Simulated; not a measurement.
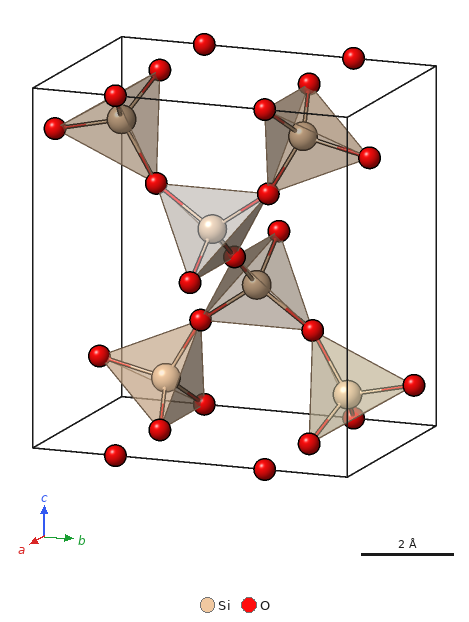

*The input geometry (polyhedral view of the cell of the calculation, seen slightly off an axis; polyhedra are completed across the faces of the cell). An atom can appear more than once, as a periodic image.*

# Single-point calculation, with input and output: SiO₂

SiO₂ (Pmma, 18 atoms in the cell), computed with DFT LDA, scalar-relativistic, plane waves, PAW, no spin polarisation.

The structure derives from a Materials Project entry. It belongs to a series of runs on one base structure; here: the database's cell and atoms.

### Output
```
Engine: dft, x86_64-unknown-linux-gnu
Pseudopotentials: kind: paw
Pseudopotential: Si, paw, valence charge 4, recommended cutoff 420 eV (normal), Si.paw
Pseudopotential: O, paw, valence charge 6, recommended cutoff 420 eV (normal), O.paw
Functional definition: SPW92
  exchange = slater_x
  correlation = pw_c
Crystal: 18 atoms, lattice volume = 316.595 Å³
Basis set: ecut = 420 eV, 6239 PW (Γ)
Bands: 66, of which v1, the nominal top of the filled ones, is band 48 counted from 1 (47 counted from 0)
Symmetry: 8 space group operations
Space group: Pmma (ITA 51), of the structure as read, at distance tolerance 6.8e-5 Å
k-points: 27 of 64
Non-local potential: Si, projectors of the file, l = 0: 2, l = 1: 2, l = 2: 2
Non-local potential: O, projectors of the file, l = 0: 2, l = 1: 2, l = 2: 1
PAW form: soft (Blöchl's): semilocal exchange-correlation on the pseudo side does not see the compensation charge
PAW frozen core: Si, regenerated for the run's functional, and the local potential with it (the file was generated under x = pbe(κ = 0.804, μ = 0.2195149727645171), c = pbe(β = 0.06672455060314922))
PAW frozen core: O, regenerated for the run's functional, and the local potential with it (the file was generated under x = pbe(κ = 0.804, μ = 0.2195149727645171), c = pbe(β = 0.06672455060314922))
PAW one-centre angular grid: Si, 110 points (default); XC on 64 Gauss nodes
PAW one-centre angular grid: O, 110 points (default); XC on 64 Gauss nodes
Initial density: superposition of atomic densities (neutral atoms: chi_scale 0, normalization atom), corrected by the library's trained network
Initial wavefunctions: pseudopotential atomic-orbital guess
Functional: x = slater, c = lda
SCF iter   1: F=—  HF=-10336.001976 eV  |F-HF|=—  |Δ(HF+E_count)|=         —  Δρ=1.16e-2  dr2=3.81e-1  ethr=1.77e-3  ⟨swp⟩=7.9  Hψ=9362  notcnv=0  defer=61
preconditioner: auto → Resta (q_TF=auto, 2.236 Å⁻¹)  ε∞=2.6  [insulator: Δε(μ)=5.225 eV  Ē_g=16.141 eV  σ=0.020 eV  W_gap=1.00  n_scr=62 (ndim 8)  ℏωp=20.4 eV  f_vac=0.344  D(μ)=0.00/eV (n_scr^D=0)  ε∞_Penn≈2.6  vacuum switching on, ρ_ref=1.9e-2 e/Å³]
SCF iter   2: F=—  HF=-10335.891511 eV  |F-HF|=—  |Δ(HF+E_count)|=   1.10e-1  Δρ=3.17e-3  dr2=9.97e-3  ethr=3.97e-4  ⟨swp⟩=2.3  Hψ=3182  notcnv=0  defer=346
SCF iter   3: F=—  HF=-10335.888684 eV  |F-HF|=—  |Δ(HF+E_count)|=   2.83e-3  Δρ=1.34e-3  dr2=3.02e-3  ethr=1.04e-5  ⟨swp⟩=2.1  Hψ=2488  notcnv=0  defer=346
SCF iter   4: F=—  HF=-10335.887781 eV  |F-HF|=—  |Δ(HF+E_count)|=   9.03e-4  Δρ=4.64e-4  dr2=3.77e-4  ethr=3.15e-6  ⟨swp⟩=1.9  Hψ=1480  notcnv=0  defer=346
SCF iter   5: F=—  HF=-10335.887658 eV  |F-HF|=—  |Δ(HF+E_count)|=   1.23e-4  Δρ=7.88e-5  dr2=1.39e-5  ethr=3.93e-7  ⟨swp⟩=2.0  Hψ=2518  notcnv=0  defer=346
SCF iter   6: F=—  HF=-10335.887444 eV  |F-HF|=—  |Δ(HF+E_count)|=   2.15e-4  Δρ=1.67e-5  dr2=6.83e-7  ethr=1.45e-8  ⟨swp⟩=2.2  Hψ=2512  notcnv=0  defer=346
SCF iter   7: F=-10335.887443 eV  HF=-10335.887443 eV  |F-HF|=2.73e-10  |Δ(HF+E_count)|=   1.10e-7  Δρ=2.94e-6  dr2=1.59e-8  ethr=1.04e-10  ⟨swp⟩=14.6  Hψ=11074  notcnv=0
SCF 1 converged in 7 iterations: F = -10335.887443 eV  dr2 = 1.59e-8
  greatest PAW one-centre occupation: 0.856 electrons in one spin orbital (limit 2), on the O atom at site 9 (counted from 0), in its partial waves of l = 0
```

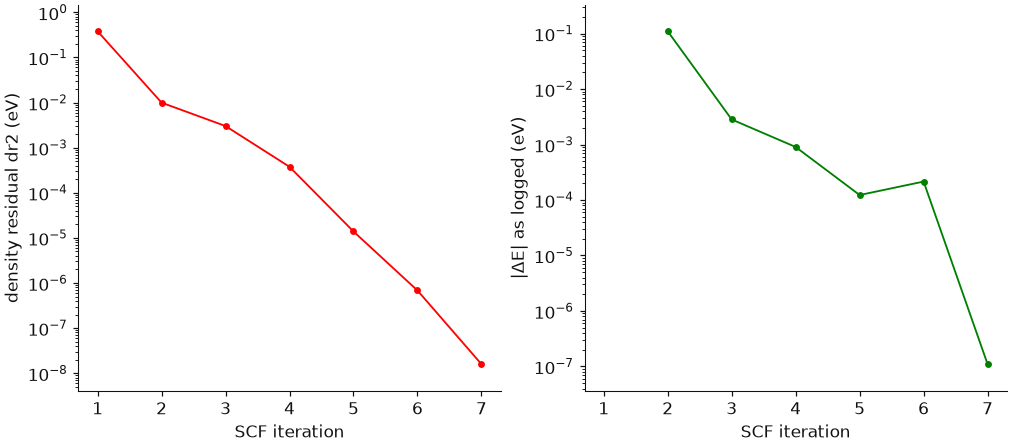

*Convergence of the self-consistent field: density residual dr2 and size of the energy change against the SCF iteration.*

The residual falls at every step.

```
SCF converged after 7 iterations
Free energy (F): -10335.887443 eV
Harris-Foulkes:  -10335.887443 eV  (|F-HF|=2.73e-10)
Internal energy: -10335.887443 eV  (E = F + TS)
E sigma→0 (E₀):  -10335.887443 eV
Fermi energy:    2.251493 eV
--- Per-component energies (eV) ---
  E_band       = -716.081353
  E_kinetic    = 2403.086306
  E_local      = -8859.663680  (includes V_loc(G=0)·N_el)
  E_nonlocal   = 752.648837
  E_hartree    = 3436.738890
  E_xc         = -1202.803614
  E_vxc        = -1407.425912  (∫ρ·V_xc dr)
  E_paw        = -4699.350159  (= ΣΔE_a)
  E_vpaw       = -478.236949  (= ΣTr[D̂ρ^β])
  E_aug_tail   = 0.032033  (compensation charges beyond the density's cutoff)
  E_ewald      = -2168.245097
  E_core_change = 1.669042  (= ΣΔE_core)
  E_smearing   = -0.000000  (= −TS)
  E_closure    = -0.000000  (closes the sum)
  Σ components = -10335.887443   (vs F -10335.887443, Δ=0.00e0)
--- Forces (eV/Å), atoms counted from 1 ---
  atom   1  Si    -0.00000000    -0.05038174    -0.05120176
  atom   2  Si     0.00000000     0.05038174     0.05120176
  atom   3  Si     0.00000000    -0.05038174     0.05120176
  atom   4  Si     0.00000000     0.05038174    -0.05120176
  atom   5  Si     0.00000000     0.00000000    -0.07388371
  atom   6  Si     0.00000000     0.00000000     0.07388371
  atom   7  O      0.00000000    -0.03635336     0.00000000
  atom   8  O      0.00000000     0.03635336     0.00000000
  atom   9  O      0.00000000     0.03635336     0.00000000
  atom  10  O      0.00000000    -0.03635336     0.00000000
  atom  11  O      0.00000000     0.00000000    -0.03413545
  atom  12  O      0.00000000     0.00000000     0.03413545
  atom  13  O      0.00000000     0.03885090    -0.01661913
  atom  14  O      0.00000000    -0.03885090     0.01661913
  atom  15  O      0.00000000     0.03885090     0.01661913
  atom  16  O      0.00000000    -0.03885090    -0.01661913
  atom  17  O      0.00000000     0.00000000     0.00000000
  atom  18  O      0.00000000     0.00000000     0.00000000
  max |Σ_I F_I| component: 1.39e-17 eV/Å
--- Stress (GPa, compression-positive) ---
       -1.267625       0.000000       0.000000
        0.000000      -1.354725       0.000000
        0.000000       0.000000      -1.240994
  P = ⅓ Tr σ = -1.2878 GPa (-12.878 kbar)
--- Band table (eV; the first three rows and the last of 27) ---
  k-point 0: bands = ["-19.7339", "-19.0600", "-19.0386", "-18.8100", "-17.9625", "-17.9414", "-17.6616", "-17.6424", "-17.5968", "-17.5902", "-17.5816", "-17.5615", "-9.9175", "-9.7111", "-8.3066", "-7.8825", "-7.4448", "-6.3608", "-6.3591", "-6.1589", "-6.1212", "-5.8698", "-5.8167", "-5.6549", "-4.1380", "-3.7095", "-3.5690", "-3.3799", "-3.0034", "-2.9566", "-2.8910", "-2.7996", "-2.7261", "-2.5654", "-2.5336", "-2.3550", "-2.1947", "-2.1020", "-2.0834", "-1.9349", "-1.5100", "-1.3887", "-1.3078", "-1.0536", "-1.0523", "-0.8763", "-0.7570", "-0.4511", "4.9514", "7.4497", "7.5249", "7.9047", "7.9550", "8.0350", "8.4367", "8.6964", "8.8811", "8.8877", "8.9120", "8.9999", "9.3132", "9.4169", "9.6358", "10.0526", "10.3995", "10.5179"]
  k-point 1: bands = ["-19.6955", "-19.2399", "-19.0379", "-18.5952", "-18.0392", "-17.9468", "-17.6522", "-17.6418", "-17.5968", "-17.5911", "-17.5851", "-17.5621", "-9.7932", "-9.7220", "-8.6486", "-7.8574", "-7.1561", "-6.3856", "-6.3075", "-6.2151", "-6.0470", "-5.9398", "-5.8192", "-5.7237", "-4.1449", "-3.7085", "-3.5281", "-3.3316", "-3.0183", "-3.0128", "-2.8440", "-2.7386", "-2.6680", "-2.6673", "-2.5516", "-2.3558", "-2.2244", "-2.1039", "-2.0937", "-1.9016", "-1.5667", "-1.3761", "-1.2800", "-1.2314", "-1.0511", "-0.8483", "-0.5702", "-0.5148", "5.1623", "6.6795", "7.8096", "7.9455", "7.9673", "8.2250", "8.5676", "8.5890", "8.8387", "8.9738", "8.9892", "9.1342", "9.2568", "9.2741", "9.4526", "10.0240", "10.2528", "10.3418"]
  k-point 2: bands = ["-19.6368", "-19.3749", "-19.0372", "-18.3837", "-18.1773", "-17.9521", "-17.6416", "-17.6412", "-17.6022", "-17.5968", "-17.5802", "-17.5627", "-9.7328", "-9.5988", "-8.9853", "-7.8322", "-6.9179", "-6.4054", "-6.2960", "-6.2238", "-6.0411", "-5.8884", "-5.8821", "-5.8218", "-4.1511", "-3.7076", "-3.4864", "-3.2707", "-3.0637", "-2.9909", "-2.8154", "-2.7902", "-2.6481", "-2.6246", "-2.5986", "-2.3568", "-2.2589", "-2.1059", "-2.1033", "-1.8567", "-1.6046", "-1.4446", "-1.3638", "-1.1737", "-1.0486", "-0.8021", "-0.5972", "-0.4604", "5.5688", "6.0434", "7.7724", "7.9147", "8.1493", "8.3166", "8.7259", "8.7320", "8.7531", "8.8012", "8.9761", "9.2227", "9.2364", "9.2616", "9.3181", "9.9934", "10.0929", "10.1320"]
  k-point 26: bands = ["-19.0863", "-19.0863", "-19.0526", "-19.0526", "-18.2726", "-18.2726", "-17.6170", "-17.6170", "-17.6057", "-17.6057", "-17.5885", "-17.5885", "-9.2926", "-9.2926", "-7.6557", "-7.6557", "-7.4788", "-7.4788", "-6.2561", "-6.2561", "-6.0288", "-6.0288", "-5.6052", "-5.6052", "-3.9152", "-3.9152", "-3.4168", "-3.4168", "-3.1083", "-3.1083", "-3.0487", "-3.0487", "-2.6317", "-2.6317", "-2.3848", "-2.3848", "-2.2332", "-2.2332", "-2.0367", "-2.0367", "-1.7638", "-1.7638", "-1.3845", "-1.3845", "-1.3388", "-1.3388", "-0.6520", "-0.6520", "7.5734", "7.5734", "7.6389", "7.6389", "8.0685", "8.0685", "8.1158", "8.1158", "9.0326", "9.0326", "9.5906", "9.5906", "9.8580", "9.8580", "10.1933", "10.1933", "10.4477", "10.4477"]
--- Löwdin populations: 18 sites ---
  site symbol       q [e]
     0     Si      2.2318
     1     Si      2.2318
     2     Si      2.2318
     3     Si      2.2318
     4     Si      2.2106
     5     Si      2.2106
     6      O      6.7783
     7      O      6.7783
     8      O      6.7783
     9      O      6.7783
    10      O      6.7772
    11      O      6.7772
    12      O      6.7751
    13      O      6.7751
    14      O      6.7751
    15      O      6.7751
    16      O      6.7783
    17      O      6.7783
  spilling = 0.013824 (of n_electrons = 96.000000)
```

### File populations.tsv
```
# site	symbol	l	j	q
# orbitals = lowdin
# n_electrons = 96.000000
# spilling = 0.013824
0	Si	0_3S	-	0.689347
0	Si	1_3P	-	1.542419
1	Si	0_3S	-	0.689347
1	Si	1_3P	-	1.542419
2	Si	0_3S	-	0.689347
2	Si	1_3P	-	1.542419
3	Si	0_3S	-	0.689347
3	Si	1_3P	-	1.542419
4	Si	0_3S	-	0.683818
4	Si	1_3P	-	1.526797
5	Si	0_3S	-	0.683818
5	Si	1_3P	-	1.526797
6	O	0_2S	-	1.584633
6	O	1_2P	-	5.193629
7	O	0_2S	-	1.584633
7	O	1_2P	-	5.193629
8	O	0_2S	-	1.584633
8	O	1_2P	-	5.193629
9	O	0_2S	-	1.584633
9	O	1_2P	-	5.193629
10	O	0_2S	-	1.582159
10	O	1_2P	-	5.195085
11	O	0_2S	-	1.582159
11	O	1_2P	-	5.195085
12	O	0_2S	-	1.577788
12	O	1_2P	-	5.197299
13	O	0_2S	-	1.577788
13	O	1_2P	-	5.197299
14	O	0_2S	-	1.577788
14	O	1_2P	-	5.197299
15	O	0_2S	-	1.577788
15	O	1_2P	-	5.197299
16	O	0_2S	-	1.566431
16	O	1_2P	-	5.211906
17	O	0_2S	-	1.566431
17	O	1_2P	-	5.211906
```

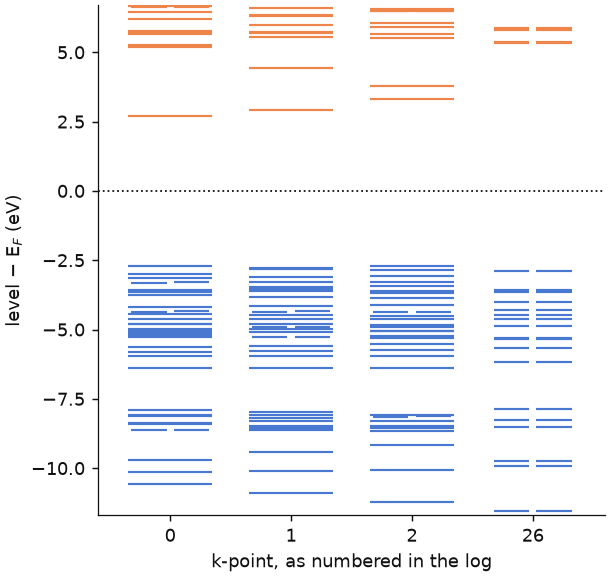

*Kohn–Sham levels near the Fermi level (dotted) at the few k-points that the log prints; levels within 0.02 eV of each other stand side by side.*

Among these points the highest filled and lowest empty levels are 5.40 eV apart, which is the gap on the mesh.

The run was set up as follows.

### Input
```yaml
crystal:
  lattice:
    - [5.23827461, 0.0, 0.0]
    - [0.0, 7.44058448, 0.0]
    - [0.0, 0.0, 8.12286306]
  atoms:
    - { symbol: Si, position: [0.25, 0.21134974, 0.10525569] }
    - { symbol: Si, position: [0.75, 0.78865026, 0.89474431] }
    - { symbol: Si, position: [0.75, 0.21134974, 0.89474431] }
    - { symbol: Si, position: [0.25, 0.78865026, 0.10525569] }
    - { symbol: Si, position: [0.25, 0.5, 0.38688496] }
    - { symbol: Si, position: [0.75, 0.5, 0.61311504] }
    - { symbol: O, position: [0.0, 0.26266146, 0.0] }
    - { symbol: O, position: [0.5, 0.73733854, 0.0] }
    - { symbol: O, position: [0.0, 0.73733854, 0.0] }
    - { symbol: O, position: [0.5, 0.26266146, 0.0] }
    - { symbol: O, position: [0.25, 0.0, 0.14827792] }
    - { symbol: O, position: [0.75, 0.0, 0.85172208] }
    - { symbol: O, position: [0.25, 0.32187985, 0.27441452] }
    - { symbol: O, position: [0.75, 0.67812015, 0.72558548] }
    - { symbol: O, position: [0.75, 0.32187985, 0.72558548] }
    - { symbol: O, position: [0.25, 0.67812015, 0.27441452] }
    - { symbol: O, position: [0.5, 0.5, 0.5] }
    - { symbol: O, position: [0.0, 0.5, 0.5] }
basis:
  ecutwfc: 420
kpoints:
  mp_grid: { grid: [4, 4, 4] }
hamiltonian:
  xc: lda
scf:
  occupations: { method: gaussian, width: 0.02 }
output:
  forces: true
  stress: true
  eigenvalues: true
  populations: true
```

Run as:
```bash
dft run input.yaml --threads 4 --pin off --max-ram 10240MiB --backend cpu --events-out ev --progress --plain --runs-dir out
```

### Summary

```csv
quantity,value
outcome,converged
space group (tolerance 0.01 Å),Pmma (51)
electrons treated,96
free energy,−10335.8874 eV
Fermi energy,2.251 eV
gap on the k-point mesh,5.40 eV
pressure,−1.29 GPa
largest force (length of the vector),0.074 eV/Å
hardware,"4 threads of Intel Xeon @ 2.50GHz (Skylake/Cascade Lake), 189 GiB of memory available, shared host"
wall time,25 s (CPU time 93 s)
peak memory,1 GiB
```
